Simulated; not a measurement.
# Be2H3Br: from a guess to a relaxed structure, part 2 of 3

Aim: relax a trial structure of Be2H3Br and see where it ends.

DFT PBE, scalar-relativistic, plane waves, PAW.

**4. Final relaxation**

The end of the coarse run is made exact in the group found at a tolerance of 0.06 Å and reduced to its primitive cell.

input.yaml

```yaml
crystal:
  lattice:
    - [2.7266276841, 1.5742192274, 2.4374054586]
    - [-2.7266276841, 1.5742192274, 2.4374054586]
    - [0.0, -3.1484384547, 2.4374054586]
  atoms:
    - { symbol: Be, position: [0.3477532748, 0.3477532748, 0.3477532748] }
    - { symbol: Be, position: [0.6522467252, 0.6522467252, 0.6522467252] }
    - { symbol: H, position: [0.5, 0.0, 0.0] }
    - { symbol: H, position: [0.0, 0.5, 0.0] }
    - { symbol: H, position: [0.0, 0.0, 0.5] }
    - { symbol: Br, position: [0.0, 0.0, 0.0] }
basis:
  ecutwfc: 420
kpoints:
  mp_grid: { grid: [12, 12, 12] }
hamiltonian:
  xc: pbe
scf:
  occupations: { method: gaussian, width: 0.1 }
output:
  forces: true
  stress: true
  eigenvalues: true
  write_density: true
  write_potential: true
  elf: true
  volumetric_format: npy
relax:
  adjacent_minimum: "off"
  f_tol: 0.01
  max_steps: 80
  cell: { stress_tol: 0.05 }
```

Started as:

```bash
$ dft run input.yaml --threads 1 --pin off --max-ram 2048MiB --backend cpu --events-out ev --progress --plain --runs-dir out
```

Log:

```text
Warning: RAYON_NUM_THREADS=1 ignored (pool sized by the plan → 1); use --threads N
Engine: dft, aarch64-unknown-linux-gnu
Pseudopotentials: kind: paw
Pseudopotential: Be, paw, valence charge 2, recommended cutoff 420 eV (normal), Be.paw
Pseudopotential: H, paw, valence charge 1, recommended cutoff 420 eV (normal), H.paw
Pseudopotential: Br, paw, valence charge 7, recommended cutoff 420 eV (normal), Br.paw
Functional definition: PBE
  parameter kappa = 0.804
  parameter beta = 0.06672455060314922
  exchange = pbe_x(kappa = kappa, mu = beta*pi^2/3)
  correlation = pbe_c(beta = beta)
Crystal: 6 atoms, lattice volume = 62.773 Å³
Basis set: ecut = 420 eV, 1215 PW (Γ), exchange–correlation on 54×54×54 points (8 copies of the dense FFT grid, shifted against one another)
Bands: 13, of which v1, the nominal top of the filled ones, is band 7 counted from 1 (6 counted from 0)
Symmetry: 12 space group operations
Space group: R-3m (ITA 166), of the structure as read, at distance tolerance 4.0e-5 Å
k-points: 189 of 1728
Non-local potential: Be, projectors of the file, l = 0: 2, l = 1: 2, l = 2: 1
Non-local potential: H, projectors of the file, l = 0: 2, l = 1: 1
Non-local potential: Br, projectors of the file, l = 0: 2, l = 1: 2, l = 2: 2
PAW form: soft (Blöchl's): semilocal exchange-correlation on the pseudo side does not see the compensation charge
PAW one-centre angular grid: Be, 110 points (default); XC on 64 Gauss nodes
PAW one-centre angular grid: H, 110 points (default); XC on 64 Gauss nodes
PAW one-centre angular grid: Br, 110 points (default); XC on 64 Gauss nodes
Initial density: superposition of atomic densities (neutral atoms: chi_scale 0, normalization atom), corrected by the library's trained network
Initial wavefunctions: pseudopotential atomic-orbital guess
Functional: x = pbe(κ = 0.804, μ = 0.2195149727645171), c = pbe(β = 0.06672455060314922)
SCF iter   1: F=—  HF=-3008.440983 eV  |F-HF|=—  |Δ(HF+E_count)|=         —  Δρ=9.40e-3  dr2=6.45e-2  ethr=1.77e-3  ⟨swp⟩=6.9  Hψ=16362  notcnv=0  defer=8
preconditioner: auto → none  [metal: Δε(μ)=0.010 eV  Ē_g=8.000 eV  σ=0.100 eV  W_gap=0.06  n_scr=6 (ndim 8)  ℏωp=16.2 eV  f_vac=0.000  D(μ)=2.36/eV (n_scr^D=20)  sad-step TF]
SCF iter   2: F=—  HF=-3008.428993 eV  |F-HF|=—  |Δ(HF+E_count)|=   1.20e-2  Δρ=5.58e-3  dr2=2.28e-2  ethr=4.61e-4  ⟨swp⟩=1.1  Hψ=4004  notcnv=0  defer=10
SCF iter   3: F=—  HF=-3008.422446 eV  |F-HF|=—  |Δ(HF+E_count)|=   6.55e-3  Δρ=4.70e-4  dr2=3.02e-4  ethr=1.63e-4  ⟨swp⟩=2.6  Hψ=3354  notcnv=0  defer=10
SCF iter   4: F=—  HF=-3008.422376 eV  |F-HF|=—  |Δ(HF+E_count)|=   7.05e-5  Δρ=1.50e-4  dr2=9.44e-6  ethr=2.16e-6  ⟨swp⟩=2.6  Hψ=3492  notcnv=0  defer=10
SCF iter   5: F=—  HF=-3008.422250 eV  |F-HF|=—  |Δ(HF+E_count)|=   1.25e-4  Δρ=3.01e-5  dr2=5.40e-7  ethr=6.74e-8  ⟨swp⟩=2.6  Hψ=3686  notcnv=0  defer=13
SCF iter   6: F=-3008.422250 eV  HF=-3008.422250 eV  |F-HF|=3.59e-8  |Δ(HF+E_count)|=   1.39e-7  Δρ=7.72e-6  dr2=5.79e-8  ethr=7.14e-10  ⟨swp⟩=14.1  Hψ=19294  notcnv=0
SCF 1 converged in 6 iterations: F = -3008.422250 eV  dr2 = 5.79e-8
relax step   1: F+E_penalty+E_count = -3008.42225027 eV  Δ(F+E_penalty+E_count) = +0.000e0 eV  max|allowed force component| = 1.753e-1 eV/Å  Δτ_max = 0.0000 Å  P = +1.940 GPa  Ω = 62.773 Å³  (6 SCF iters, dr2 threshold 1.00e-7 eV, accepted)
Crystal: 6 atoms, lattice volume = 66.664 Å³
Basis set: ecut = 420 eV, 1299 PW (Γ), exchange–correlation on 54×54×54 points (8 copies of the dense FFT grid, shifted against one another)
Initial density: handed on by an earlier stage of this run
Initial wavefunctions: those handed on with the density
iter 1 solved again at ethr=3.57e-4 eV; its pass at ethr=3.10e-3 eV (dr2=5.00e-2 eV) is discarded
SCF iter   1: F=—  HF=-3008.476379 eV  |F-HF|=—  |Δ(HF+E_count)|=         —  Δρ=4.94e-3  dr2=5.11e-2  ethr=3.57e-4  ⟨swp⟩=1.0  Hψ=18117  notcnv=0
preconditioner: auto → none  [metal: Δε(μ)=0.008 eV  Ē_g=7.824 eV  σ=0.100 eV  W_gap=0.04  n_scr=6 (ndim 8)  ℏωp=15.8 eV  f_vac=0.000  D(μ)=1.99/eV (n_scr^D=18)]
SCF iter   2: F=—  HF=-3008.463362 eV  |F-HF|=—  |Δ(HF+E_count)|=   1.30e-2  Δρ=1.27e-3  dr2=1.89e-3  ethr=3.57e-4  ⟨swp⟩=1.9  Hψ=3124  notcnv=0
SCF iter   3: F=—  HF=-3008.462903 eV  |F-HF|=—  |Δ(HF+E_count)|=   4.59e-4  Δρ=4.83e-4  dr2=1.67e-4  ethr=1.35e-5  ⟨swp⟩=2.3  Hψ=3659  notcnv=0
SCF iter   4: F=—  HF=-3008.462814 eV  |F-HF|=—  |Δ(HF+E_count)|=   8.91e-5  Δρ=6.54e-5  dr2=1.81e-6  ethr=1.19e-6  ⟨swp⟩=2.1  Hψ=3570  notcnv=0
iter 5 did not close the SCF: its close was put off for the readings that it lacked (scf_convergence_deferred on its scf_iter line)
SCF iter   5: F=-3008.462814 eV  HF=-3008.462814 eV  |F-HF|=2.71e-8  |Δ(HF+E_count)|=   4.18e-7  Δρ=8.34e-6  dr2=1.45e-8  ethr=1.29e-8  ⟨swp⟩=2.7  Hψ=3794  notcnv=0
SCF iter   6: F=-3008.462814 eV  HF=-3008.462814 eV  |F-HF|=9.59e-10  |Δ(HF+E_count)|=   3.07e-8  Δρ=1.73e-6  dr2=7.88e-10  ethr=1.03e-10  ⟨swp⟩=7.5  Hψ=17420  notcnv=0
SCF 2 converged in 6 iterations: F = -3008.462814 eV  dr2 = 7.88e-10
relax step   2: F+E_penalty+E_count = -3008.46281435 eV  Δ(F+E_penalty+E_count) = -4.056e-2 eV  max|allowed force component| = 1.143e-1 eV/Å  Δτ_max = 0.0242 Å  P = -0.093 GPa  Ω = 66.664 Å³  energy of the carried Pulay correction = -2.474e-3 eV  (6 SCF iters, dr2 threshold 6.00e-7 eV, accepted)
Crystal: 6 atoms, lattice volume = 70.072 Å³
Basis set: ecut = 420 eV, 1363 PW (Γ), exchange–correlation on 54×54×54 points (8 copies of the dense FFT grid, shifted against one another)
iter 1 solved again at ethr=1.22e-4 eV; its pass at ethr=3.10e-3 eV (dr2=1.70e-2 eV) is discarded
SCF iter   1: F=—  HF=-3008.518384 eV  |F-HF|=—  |Δ(HF+E_count)|=         —  Δρ=4.06e-3  dr2=1.83e-2  ethr=1.22e-4  ⟨swp⟩=1.3  Hψ=20940  notcnv=0
preconditioner: auto → none  [metal: Δε(μ)=0.012 eV  Ē_g=7.829 eV  σ=0.100 eV  W_gap=0.07  n_scr=6 (ndim 8)  ℏωp=15.4 eV  f_vac=0.000  D(μ)=1.74/eV (n_scr^D=6)]
SCF iter   2: F=—  HF=-3008.514576 eV  |F-HF|=—  |Δ(HF+E_count)|=   3.81e-3  Δρ=1.68e-3  dr2=2.51e-3  ethr=1.22e-4  ⟨swp⟩=2.3  Hψ=3616  notcnv=0
SCF iter   3: F=—  HF=-3008.514179 eV  |F-HF|=—  |Δ(HF+E_count)|=   3.98e-4  Δρ=8.39e-4  dr2=3.26e-4  ethr=1.80e-5  ⟨swp⟩=2.5  Hψ=3661  notcnv=0
SCF iter   4: F=—  HF=-3008.514783 eV  |F-HF|=—  |Δ(HF+E_count)|=   6.04e-4  Δρ=2.42e-4  dr2=2.50e-5  ethr=2.33e-6  ⟨swp⟩=2.0  Hψ=3631  notcnv=0
SCF iter   5: F=-3008.514800 eV  HF=-3008.514799 eV  |F-HF|=2.80e-7  |Δ(HF+E_count)|=   1.63e-5  Δρ=3.28e-5  dr2=5.63e-7  ethr=4.29e-9  ⟨swp⟩=10.0  Hψ=21195  notcnv=0
SCF 3 converged in 5 iterations: F = -3008.514800 eV  dr2 = 5.63e-7
relax step   3: F+E_penalty+E_count = -3008.51479960 eV  Δ(F+E_penalty+E_count) = -5.199e-2 eV  max|allowed force component| = 2.015e-1 eV/Å  Δτ_max = 0.0770 Å  P = -0.078 GPa  Ω = 70.072 Å³  energy of the carried Pulay correction = -4.522e-3 eV  (5 SCF iters, dr2 threshold 6.00e-7 eV, accepted)
[... from here on, the SCF cycles and remarks between the steps are left out ...]
relax step   4: F+E_penalty+E_count = -3008.52610686 eV  Δ(F+E_penalty+E_count) = -1.131e-2 eV  max|allowed force component| = 1.846e-1 eV/Å  Δτ_max = 0.0043 Å  P = -0.223 GPa  Ω = 71.447 Å³  energy of the carried Pulay correction = -5.319e-3 eV  (5 SCF iters, dr2 threshold 6.00e-7 eV, accepted)
relax step   5: F+E_penalty+E_count = -3008.53132996 eV  Δ(F+E_penalty+E_count) = -5.223e-3 eV  max|allowed force component| = 1.406e-1 eV/Å  Δτ_max = 0.0381 Å  P = +0.252 GPa  Ω = 71.265 Å³  energy of the carried Pulay correction = -5.214e-3 eV  (6 SCF iters, dr2 threshold 6.00e-7 eV, accepted)
relax step   6: F+E_penalty+E_count = -3008.53345165 eV  Δ(F+E_penalty+E_count) = -2.122e-3 eV  max|allowed force component| = 1.564e-2 eV/Å  Δτ_max = 0.0178 Å  P = +0.019 GPa  Ω = 71.827 Å³  energy of the carried Pulay correction = -5.536e-3 eV  (4 SCF iters, dr2 threshold 6.00e-7 eV, accepted)
relax step   7: F+E_penalty+E_count = -3008.53344849 eV  Δ(F+E_penalty+E_count) = +3.157e-6 eV  max|allowed force component| = 1.377e-5 eV/Å  Δτ_max = 0.0015 Å  P = -0.002 GPa  Ω = 71.934 Å³  energy of the carried Pulay correction = -5.597e-3 eV  (4 SCF iters, dr2 threshold 1.53e-8 eV, accepted)
relax step   8: F+E_penalty+E_count = -3008.54687011 eV  Δ(F+E_penalty+E_count) = -1.342e-2 eV  max|allowed force component| = 7.387e-4 eV/Å  Δτ_max = 0.0000 Å  P = +0.134 GPa  Ω = 71.934 Å³  stress off target by 2.14e-1 GPa  SCF on the basis re-selected at this cell (its energy is not comparable with the rows above)  (5 SCF iters)
relax step   9: F+E_penalty+E_count = -3008.54746822 eV  Δ(F+E_penalty+E_count) = -5.981e-4 eV  max|allowed force component| = 3.644e-3 eV/Å  Δτ_max = 0.0017 Å  P = +0.037 GPa  Ω = 72.563 Å³  energy of the carried Pulay correction = -3.425e-4 eV  (4 SCF iters, dr2 threshold 1.15e-7 eV, accepted)
relax step  10: F+E_penalty+E_count = -3008.54743134 eV  Δ(F+E_penalty+E_count) = +3.688e-5 eV  max|allowed force component| = 1.084e-3 eV/Å  Δτ_max = 0.0015 Å  P = +0.012 GPa  Ω = 72.844 Å³  energy of the carried Pulay correction = -4.986e-4 eV  (5 SCF iters, dr2 threshold 1.02e-8 eV, accepted)
iter 1 solved again at ethr=1.05e-6 eV; its pass at ethr=3.10e-3 eV (dr2=1.47e-4 eV) is discarded
SCF iter   1: F=—  HF=-3008.547995 eV  |F-HF|=—  |Δ(HF+E_count)|=         —  Δρ=7.12e-5  dr2=1.53e-7  ethr=1.05e-6  ⟨swp⟩=3.1  Hψ=23706  notcnv=0
eigensolver tolerance schedule: the retry pair's looser diagonalisation over-reported the residual by 957.48 of it (diagonalisation noise at 0.48 of the residual, at the tolerance the schedule requests for it); recorded, not acted on — ethr = c·dr2/N_el stays at c = 1.0e-1
preconditioner: auto → Kerker (q_TF=auto, 2.073 Å⁻¹)  [metal: Δε(μ)=0.024 eV  Ē_g=7.753 eV  σ=0.100 eV  W_gap=0.13  n_scr=12 (ndim 8)  ℏωp=15.1 eV  f_vac=0.000  D(μ)=1.68/eV (n_scr^D=6)]
SCF iter   2: F=—  HF=-3008.547934 eV  |F-HF|=—  |Δ(HF+E_count)|=   6.04e-5  Δρ=3.63e-5  dr2=3.93e-8  ethr=1.09e-9  ⟨swp⟩=2.7  Hψ=4210  notcnv=0
SCF iter   3: F=—  HF=-3008.547945 eV  |F-HF|=—  |Δ(HF+E_count)|=   1.04e-5  Δρ=1.05e-6  dr2=2.30e-10  ethr=2.80e-10  ⟨swp⟩=2.0  Hψ=3611  notcnv=0
SCF iter   4: F=-3008.547945 eV  HF=-3008.547945 eV  |F-HF|=1.44e-10  |Δ(HF+E_count)|=   1.66e-9  Δρ=3.10e-7  dr2=2.62e-11  ethr=1.00e-12  ⟨swp⟩=9.0  Hψ=15014  notcnv=0
SCF 11 converged in 4 iterations: F = -3008.547945 eV  dr2 = 2.62e-11
relax step  11: F+E_penalty+E_count = -3008.54794486 eV  Δ(F+E_penalty+E_count) = -5.135e-4 eV  max|allowed force component| = 1.046e-3 eV/Å  Δτ_max = 0.0000 Å  P = +0.012 GPa  Ω = 72.844 Å³  stress off target by 1.17e-2 GPa  SCF on the basis re-selected at this cell (its energy is not comparable with the rows above)  (4 SCF iters)
basis re-selected at this cell: Δ(F+E_penalty+E_count) = -5.135e-4 eV, ΔP = -0.001 GPa vs the last step (what re-selecting the basis moved, of the pressure what is left beyond the Pulay correction that the steps carried, after the strain that the cell walked since its last selection, with what the two solves' SCF thresholds leave and, on support functions, any second-order correction that the steps lacked; it is no measure of the basis error at this ecutwfc). This SCF's stress stands 1.17e-2 GPa from its target on what of the cell is left free (relax.cell.stress_tol is 5.00e-2 GPa) and its largest allowed force component is 1.05e-3 eV/Å (relax.f_tol is 1.00e-2 eV/Å): within both
SCF converged after 4 iterations
Free energy (F): -3008.547945 eV
Harris-Foulkes:  -3008.547945 eV  (|F-HF|=1.44e-10)
Internal energy: -3008.539559 eV  (E = F + TS)
E sigma→0 (E₀):  -3008.543752 eV
Entropy (-TS):   -0.008386 eV (-1.398 meV/atom)
Fermi energy:    3.881054 eV
--- Per-component energies (eV) ---
  E_band       = -36.888426
  E_kinetic    = 199.869493
  E_local      = -301.272528  (includes V_loc(G=0)·N_el)
  E_nonlocal   = 85.141499
  E_hartree    = 82.868393
  E_xc         = -322.795774
  E_vxc        = -169.821743  (∫ρ·V_xc dr)
  E_paw        = -2367.570588  (= ΣΔE_a)
  E_vpaw       = -16.539015  (= ΣTr[D̂ρ^β])
  E_aug_tail   = -0.002940  (compensation charges beyond the density's cutoff)
  E_ewald      = -384.777115
  E_smearing   = -0.008386  (= −TS)
  E_closure    = 0.000000  (closes the sum)
  Σ components = -3008.547945   (vs F -3008.547945, Δ=0.00e0)
--- Forces (eV/Å), atoms counted from 1 ---
  atom   1  Be    -0.00000000    -0.00000000    -0.00104562
  atom   2  Be     0.00000000     0.00000000     0.00104562
  atom   3  H      0.00000000     0.00000000     0.00000000
  atom   4  H      0.00000000    -0.00000000     0.00000000
  atom   5  H      0.00000000    -0.00000000     0.00000000
  atom   6  Br     0.00000000     0.00000000    -0.00000000
  max |Σ_I F_I| component: 1.94e-31 eV/Å
--- Stress (GPa, compression-positive) ---
        0.011745      -0.000000       0.000000
        0.000000       0.011745      -0.000000
       -0.000000      -0.000000       0.011024
  P = ⅓ Tr σ = 0.0115 GPa (0.115 kbar)
--- Band table (eV; the first three rows and the last of 189) ---
  k-point 0: bands = ["-14.1043", "-3.1858", "-1.4050", "-1.0728", "-1.0728", "0.2282", "0.2282", "4.2119", "6.6131", "6.6131", "8.3168", "8.7560", "9.7565"]
  k-point 1: bands = ["-14.0925", "-3.3027", "-1.7180", "-1.0649", "-0.9666", "0.2464", "0.6904", "4.0896", "6.5052", "6.6162", "8.2091", "9.0160", "9.6293"]
  k-point 2: bands = ["-14.0599", "-3.6562", "-2.0371", "-1.0428", "-0.8195", "0.2968", "1.5627", "3.8447", "6.2294", "6.6240", "8.1465", "9.3118", "9.4428"]
  k-point 188: bands = ["-13.5671", "-4.8139", "-3.8829", "-3.8829", "1.9420", "2.9231", "2.9425", "2.9425", "5.9739", "6.2208", "6.2208", "12.3266", "12.3266"]
--- Relaxed structure (9 steps of the walk, 9 accepted, 2 SCFs on fresh bases) ---
  F+E_penalty+E_count = -3008.54794486 eV   max|allowed force component| = 1.046e-3 eV/Å   (the final SCF, on the basis selected at the relaxed cell)
  cell:  # Å, volume = 72.8440 Å³
    - [3.0675747565997233, 1.7710651114974314, 2.2346661880879504]
    - [-3.0675747565997233, 1.7710651114974314, 2.2346661880879504]
    - [2.9464619273135143e-33, -3.5421302229490217, 2.234666188124281]
  atoms:
    - { symbol: Be, position: [0.3370391105982091, 0.3370391105982091, 0.33703911059820907] }
    - { symbol: Be, position: [0.662960889401791, 0.662960889401791, 0.6629608894017908] }
    - { symbol: H, position: [0.5, 0.0, -2.7755575615628914e-17] }
    - { symbol: H, position: [0.0, 0.5, -2.7755575615628914e-17] }
    - { symbol: H, position: [0.0, 0.0, 0.5] }
    - { symbol: Br, position: [-2.767757340977909e-19, -2.7677573409779096e-19, -2.767757341028546e-19] }
```

Wall time 1.9 min (1 thread of Arm Neoverse V2, shared host); peak memory 0.49 GiB.

Relaxation path:

| step | energy from step 1 (eV/cell) | largest force component (eV/Å) | pressure (GPa) | volume (Å³) |
| --- | --- | --- | --- | --- |
| 1 | 0.0000 | 0.1753 | 1.94 | 62.77 |
| 2 | -0.0406 | 0.1143 | -0.09 | 66.66 |
| 3 | -0.0925 | 0.2015 | -0.08 | 70.07 |
| 4 | -0.1039 | 0.1846 | -0.22 | 71.45 |
| 5 | -0.1091 | 0.1406 | 0.25 | 71.27 |
| 6 | -0.1112 | 0.0156 | 0.02 | 71.83 |
| 7 | -0.1112 | 0.0000 | 0.00 | 71.93 |
| 8 | -0.1246 | 0.0007 | 0.13 | 71.93 |
| 9 | -0.1252 | 0.0036 | 0.04 | 72.56 |
| 10 | -0.1252 | 0.0011 | 0.01 | 72.84 |
| 11 | -0.1257 | 0.0010 | 0.01 | 72.84 |

Step 1 is the start. Steps 8, 11 each repeat the geometry before them on a plane-wave basis chosen anew, so the energy can jump there without any move.

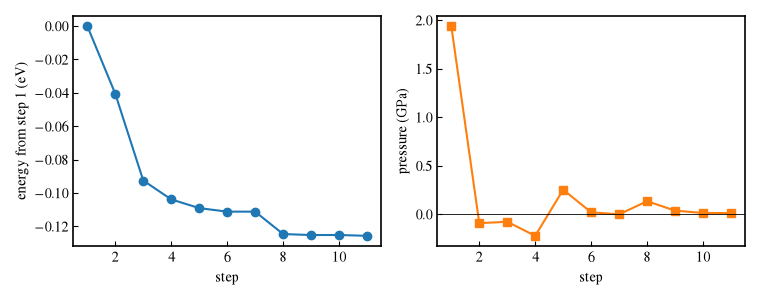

Energy and pressure along the relaxation.

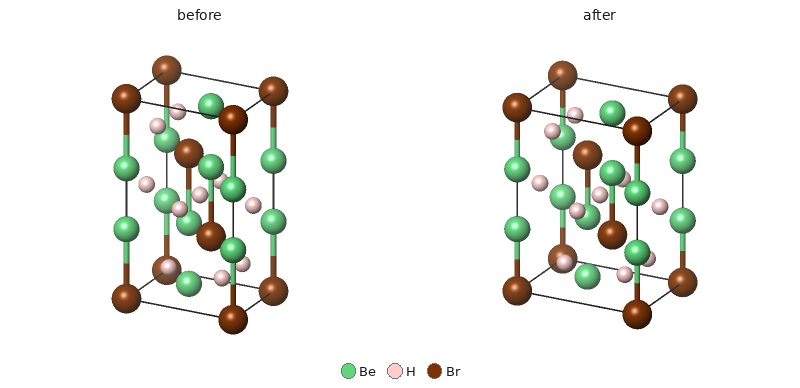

The structure before (left) and after (right) the relaxation, drawn at the same scale.

Lengths and angles in the start's conventional setting:

|  | before | after | change |
| --- | --- | --- | --- |
| a (Å) | 5.453 | 6.135 | +12.5 % |
| b (Å) | 5.453 | 6.135 | +12.5 % |
| c (Å) | 7.312 | 6.704 | -8.3 % |
| volume (Å³/atom) | 10.46 | 12.14 | +16.0 % |
| shortest distance (Å) | 1.991 | 2.094 | +5.2 % |
| space group (0.01 Å) | R-3m | R-3m | same |

The run keeps the 12 symmetry operations of the start, so it could not have lowered the symmetry.

Axes a, b and c in the maps are those of this run's conventional cell (a, b, c = 6.135, 6.135, 6.704 Å).

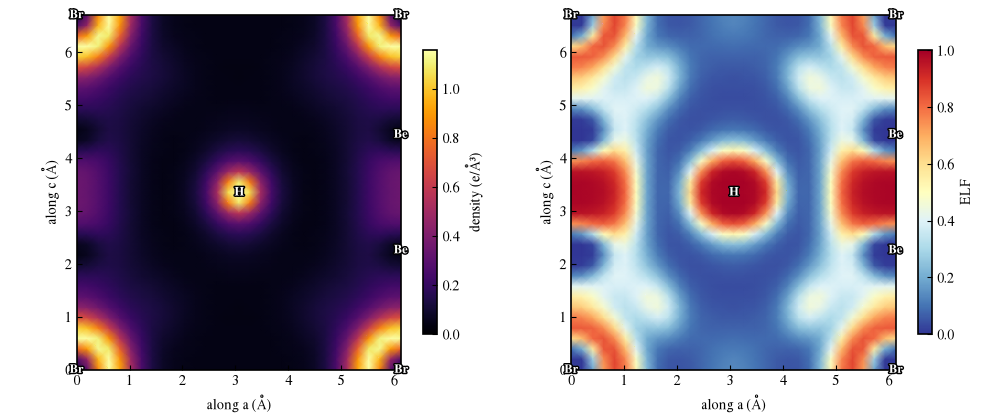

Density (left) and ELF (right) in a lattice plane of the grid's cell (edges 6.14 and 6.70 Å, at 0.000 of the third edge), which holds Be and H and Br. Only atoms in the plane are labelled; the density scale stops at 1.16 e/Å³. Both are smooth fields of the valence electrons: close to the nuclei they are not physical.

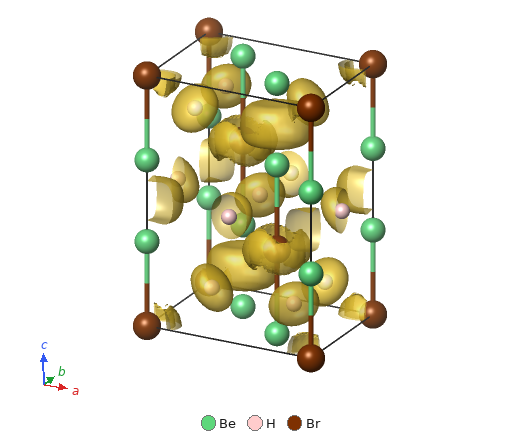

Surface of ELF = 0.85, drawn in one cell.

Outside the cores ELF peaks at 1.00 at H; 0.99 on the Be–Be line, 1.1 Å from Be; 0.87 on the Br–H line, 0.8 Å from Br.

**5. A further run, with the input changed**

input.yaml

```yaml
crystal:
  lattice:
    - [3.0675747566, 1.7710651115, 2.2346661881]
    - [-3.0675747566, 1.7710651115, 2.2346661881]
    - [0.0, -3.5421302229, 2.2346661881]
  atoms:
    - { symbol: Be, position: [0.3370391106, 0.3370391106, 0.3370391106] }
    - { symbol: Be, position: [0.6629608894, 0.6629608894, 0.6629608894] }
    - { symbol: H, position: [0.5, 0.0, 0.0] }
    - { symbol: H, position: [0.0, 0.5, 0.0] }
    - { symbol: H, position: [0.0, 0.0, 0.5] }
    - { symbol: Br, position: [0.0, 0.0, 0.0] }
basis:
  ecutwfc: 420
kpoints:
  mp_grid: { grid: [12, 12, 12] }
hamiltonian:
  xc: pbe
  hubbard: { sites: [{ species: H, l: f, u_eff: 4.0 }] }
scf:
  occupations: { method: gaussian, width: 0.1 }
  max_iter: 100
output:
  forces: true
  eigenvalues: true
  stress: true
```

Started as:

```bash
$ dft run input.yaml --threads 1 --pin off --max-ram 2048MiB --backend cpu --events-out ev --progress --plain --runs-dir out
```

Log:

```text
Error: inconsistent input (hamiltonian.hubbard.sites[].l, hamiltonian.hubbard.sites[].shell): the file of H doesn't list 4f, and it can't be added: PBE doesn't bind the shell 4f of the free atom, whose level lies at +1.14 eV. Type an atom or ion with it (hamiltonian.pseudopotentials.projection_atoms), take another file or name another shell
```

Wall time 0.08 s (1 thread of Arm Neoverse V2, shared host); peak memory 0.071 GiB.

**6. What went wrong**

Nothing was computed: the input was turned down at the start. The line that matters: «inconsistent input (hamiltonian.hubbard.sites[].l, hamiltonian.hubbard.sites[].shell): the file of H doesn't list 4f, and it can't be added: PBE doesn't bind the shell 4f of the free atom, whose level lies at +1.14 eV ...»

The suspect setting: hamiltonian.hubbard.sites is [{species: H, l: f, u_eff: 4.0}]. There is no such shell to put a U on.

What to do: delete hamiltonian.hubbard.sites.

(Continued in part 3 of 3.)
